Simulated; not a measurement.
## What a change does: single-point calculation on ZnSe

System: ZnSe (2 atoms in the cell).
Method of the first run: DFT PBE, scalar-relativistic, plane waves, PAW, no spin polarisation.

The structure derives from an entry of the Crystallography Open Database. Text and figures count atoms from 1; the logs count them from 0 in places.

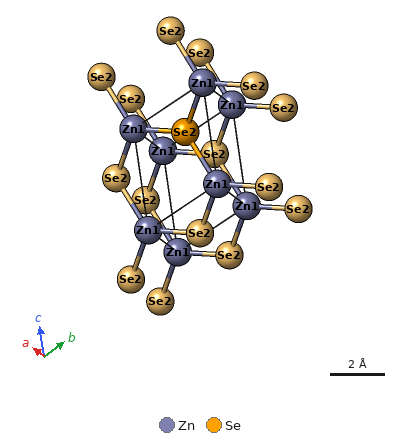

Figure 1. The input geometry (ball-and-stick view of the cell of the calculation, set on other vectors, seen at an oblique angle; neighbours outside the cell are drawn fainter; atoms are numbered from 1 in the order of the input). An atom can appear more than once, as a periodic image.

### Input file, the first run
```yaml
crystal:
  lattice:
    - [0.0, 2.8338, 2.8338]
    - [2.8338, 0.0, 2.8338]
    - [2.8338, 2.8338, 0.0]
  atoms:
    - { symbol: Zn, position: [0.0, 0.0, 0.0] }
    - { symbol: Se, position: [0.6309019691, 0.7896993436, 0.7103006564] }
basis:
  ecutwfc: 420
kpoints:
  mp_grid: { grid: [8, 8, 8] }
hamiltonian:
  xc: pbe
scf:
  occupations: { method: gaussian, width: 0.05 }
output:
  forces: true
  stress: true
  eigenvalues: true
```

Launched with:
```bash
dft run input.yaml --threads 1 --pin off --max-ram 2560MiB --backend cpu --events-out ev --progress --plain --runs-dir out
```

Hardware: 1 thread of Intel Xeon (Granite Rapids), 192 GiB of memory available, shared host.

### Output, shortened to warnings, some set-up lines, iterations and results (the first run)
```
Basis set: ecut = 420 eV, 893 PW (Γ), exchange–correlation on 54×54×54 points (8 copies of the dense FFT grid, shifted against one another)
Symmetry: 1 space group operations
k-points: 260 of 512 (time reversal used)
Initial density: superposition of atomic densities (neutral atoms: chi_scale 0, normalization atom), corrected by the library's trained network
[...]
SCF iter   1: F=—  HF=-8788.754728 eV  |F-HF|=—  |Δ(HF+E_count)|=         —  Δρ=1.17e-3  dr2=7.51e-4  ethr=1.77e-3  ⟨swp⟩=5.9  Hψ=25543  notcnv=0
SCF iter   2: F=—  HF=-8788.754659 eV  |F-HF|=—  |Δ(HF+E_count)|=   6.90e-5  Δρ=4.68e-4  dr2=6.24e-5  ethr=2.68e-6  ⟨swp⟩=2.8  Hψ=9994  notcnv=0
SCF iter   3: F=—  HF=-8788.754701 eV  |F-HF|=—  |Δ(HF+E_count)|=   4.18e-5  Δρ=3.22e-4  dr2=2.26e-5  ethr=2.23e-7  ⟨swp⟩=2.0  Hψ=6936  notcnv=0
SCF iter   4: F=—  HF=-8788.754704 eV  |F-HF|=—  |Δ(HF+E_count)|=   3.32e-6  Δρ=1.02e-4  dr2=2.34e-6  ethr=8.06e-8  ⟨swp⟩=2.0  Hψ=6758  notcnv=0
SCF iter   5: F=—  HF=-8788.754708 eV  |F-HF|=—  |Δ(HF+E_count)|=   3.75e-6  Δρ=2.09e-5  dr2=1.12e-7  ethr=8.37e-9  ⟨swp⟩=2.0  Hψ=7055  notcnv=0
SCF iter   6: F=-8788.754708 eV  HF=-8788.754708 eV  |F-HF|=1.01e-8  |Δ(HF+E_count)|=   1.87e-7  Δρ=5.33e-6  dr2=6.52e-9  ethr=3.57e-10  ⟨swp⟩=5.6  Hψ=21507  notcnv=0
SCF 1 converged in 6 iterations: F = -8788.754708 eV  dr2 = 6.52e-9
SCF converged after 6 iterations
Free energy (F): -8788.754708 eV
Harris-Foulkes:  -8788.754708 eV  (|F-HF|=1.01e-8)
Internal energy: -8788.754708 eV  (E = F + TS)
E sigma→0 (E₀):  -8788.754708 eV
Fermi energy:    7.556356 eV
--- Per-component energies (eV) ---
  E_band       = -385.576212
  E_kinetic    = 251.689381
  E_local      = -4448.624365  (includes V_loc(G=0)·N_el)
  E_nonlocal   = 17.462629
  E_hartree    = 2060.378095
  E_xc         = -242.332603
  E_vxc        = -151.324997  (∫ρ·V_xc dr)
  E_paw        = -3737.934638  (= ΣΔE_a)
  E_vpaw       = -175.532503  (= ΣTr[D̂ρ^β])
  E_aug_tail   = -0.000966  (compensation charges beyond the density's cutoff)
  E_ewald      = -2689.392240
  E_smearing   = -0.000000  (= −TS)
  E_closure    = -0.000000  (closes the sum)
  Σ components = -8788.754708   (vs F -8788.754708, Δ=0.00e0)
--- Forces (eV/Å), atoms counted from 1 ---
  atom   1  Zn     2.36858866    -2.65845372    -2.07069427
  atom   2  Se    -2.36857840     2.65844075     2.07070015
  max |Σ_I F_I| component: 1.30e-5 eV/Å
--- Stress (GPa, compression-positive) ---
       12.716830      -7.162461     -11.676952
       -7.162461       5.346097       6.178281
      -11.676952       6.178281       9.575858
  P = ⅓ Tr σ = 9.2129 GPa (92.129 kbar)
```

For the second run the input was changed thus:
```diff
-    - { symbol: Se, position: [0.6309019691, 0.7896993436, 0.7103006564] }
+    - { symbol: Se, position: [0.6706013127, 0.8293986873, 0.6706013127] }
```

Predict how the results change.

With the same functional and potentials, the second run lies 117.5 meV per atom lower. The gap on the mesh goes from 1.22 to 1.27 eV. The pressure goes from 9.21 to 7.23 GPa. The largest force goes from 4.119 to 2.248 eV/Å. The number of SCF iterations is the same. The irreducible k-points go from 260 to 95. On the same kind of shared host the second run took about 0.35 times as long.

### Output, shortened to warnings, some set-up lines, iterations and results (the second run)
```
Basis set: ecut = 420 eV, 893 PW (Γ), exchange–correlation on 54×54×54 points (8 copies of the dense FFT grid, shifted against one another)
Symmetry: 4 space group operations
k-points: 95 of 512 (time reversal used)
Initial density: superposition of atomic densities (neutral atoms: chi_scale 0, normalization atom), corrected by the library's trained network
[...]
SCF iter   1: F=—  HF=-8788.989752 eV  |F-HF|=—  |Δ(HF+E_count)|=         —  Δρ=1.08e-3  dr2=6.79e-4  ethr=1.77e-3  ⟨swp⟩=5.6  Hψ=8913  notcnv=0
SCF iter   2: F=—  HF=-8788.989686 eV  |F-HF|=—  |Δ(HF+E_count)|=   6.65e-5  Δρ=4.24e-4  dr2=4.65e-5  ethr=2.43e-6  ⟨swp⟩=2.0  Hψ=2696  notcnv=0
SCF iter   3: F=—  HF=-8788.989721 eV  |F-HF|=—  |Δ(HF+E_count)|=   3.53e-5  Δρ=2.32e-4  dr2=1.24e-5  ethr=1.66e-7  ⟨swp⟩=2.0  Hψ=2552  notcnv=0
SCF iter   4: F=—  HF=-8788.989726 eV  |F-HF|=—  |Δ(HF+E_count)|=   4.71e-6  Δρ=9.98e-5  dr2=2.38e-6  ethr=4.42e-8  ⟨swp⟩=2.0  Hψ=2469  notcnv=0
SCF iter   5: F=—  HF=-8788.989728 eV  |F-HF|=—  |Δ(HF+E_count)|=   2.11e-6  Δρ=2.42e-5  dr2=1.16e-7  ethr=8.50e-9  ⟨swp⟩=2.0  Hψ=2490  notcnv=0
SCF iter   6: F=-8788.989728 eV  HF=-8788.989728 eV  |F-HF|=5.81e-9  |Δ(HF+E_count)|=   2.51e-7  Δρ=3.77e-6  dr2=2.99e-9  ethr=3.57e-10  ⟨swp⟩=5.0  Hψ=7318  notcnv=0
SCF 1 converged in 6 iterations: F = -8788.989728 eV  dr2 = 2.99e-9
SCF converged after 6 iterations
Free energy (F): -8788.989728 eV
Harris-Foulkes:  -8788.989728 eV  (|F-HF|=5.81e-9)
Internal energy: -8788.989728 eV  (E = F + TS)
E sigma→0 (E₀):  -8788.989728 eV
Fermi energy:    7.562451 eV
--- Per-component energies (eV) ---
  E_band       = -384.596369
  E_kinetic    = 251.327226
  E_local      = -4434.579569  (includes V_loc(G=0)·N_el)
  E_nonlocal   = 17.575950
  E_hartree    = 2054.112814
  E_xc         = -242.144708
  E_vxc        = -151.093755  (∫ρ·V_xc dr)
  E_paw        = -3738.212057  (= ΣΔE_a)
  E_vpaw       = -176.051331  (= ΣTr[D̂ρ^β])
  E_aug_tail   = -0.000897  (compensation charges beyond the density's cutoff)
  E_ewald      = -2697.068487
  E_smearing   = -0.000000  (= −TS)
  E_closure    = 0.000000  (closes the sum)
  Σ components = -8788.989728   (vs F -8788.989728, Δ=0.00e0)
--- Forces (eV/Å), atoms counted from 1 ---
  atom   1  Zn    -0.00000000    -2.24760750    -0.00000000
  atom   2  Se     0.00000000     2.24759042    -0.00000000
  max |Σ_I F_I| component: 1.71e-5 eV/Å
--- Stress (GPa, compression-positive) ---
        9.050772       0.000000     -10.014092
        0.000000       3.574499       0.000000
      -10.014092       0.000000       9.050772
  P = ⅓ Tr σ = 7.2253 GPa (72.253 kbar)
```

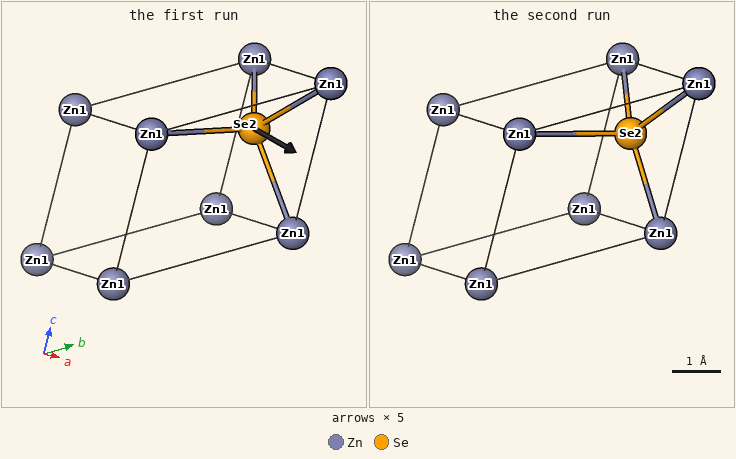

Figure 2. The two input geometries at one scale (ball-and-stick view of the cell of the calculation, seen slightly off an axis). The black arrows on the first give the shifts of the atoms relative to the cell, magnified 5 times. Se2 moves most: 0.23 Å. Zn stays in place. The lattice vectors keep their values. Among the contacts that change: Zn1–Se2 2.375 → 2.225 Å.

### The two runs side by side

| quantity | the first run | the second run |
| --- | --- | --- |
| outcome | converged | converged |
| free energy per atom (eV) | −4394.3774 | −4394.4949 |
| gap on the mesh (eV) | 1.22 | 1.27 |
| pressure (GPa) | 9.21 | 7.23 |
| largest force (eV/Å) | 4.119 | 2.248 |
| SCF iterations | 6 | 6 |
| irreducible k-points | 260 | 95 |
| plane waves at Γ | 893 | 893 |
| wall time (shared host) | 8.8 s | 3.1 s |
